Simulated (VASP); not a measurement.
# How the atoms sit in Cu₃SbS₄

Cu₃SbS₄ in the tetragonal space group I4̄2m, a = 5.278 Å and c = 10.549 Å. This is the relaxed structure, by LDA in VASP.

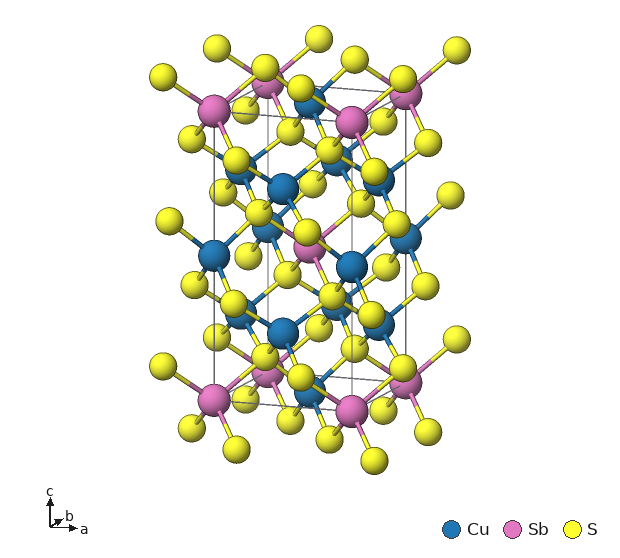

Thin lines mark the conventional cell. Atoms beyond the cell are drawn where they complete the neighbours of those inside.

Around each Cu lie four S, at the corners of a distorted tetrahedron, 2.24 Å away. Around each Sb lie four S, at the corners of a regular tetrahedron, 2.44 Å away. The CuS₄ tetrahedra share corners with one another. No two SbS₄ tetrahedra have an atom in common. Each S is bound to three Cu and one Sb. Taken together, the bonds run through the whole crystal in three dimensions.

With 2 formula units in a cell of 293.9 Å³ the density is 4.98 g/cm³.

Cost of the run (VASP, cell relaxation, LDA, Cu3SbS4, 8 atoms, k-mesh 6×6×6, cutoff 450 eV): 4 min of wall time on 8 MPI ranks of Intel Xeon Platinum 8375C at 2.90GHz (Ice Lake), shared host.
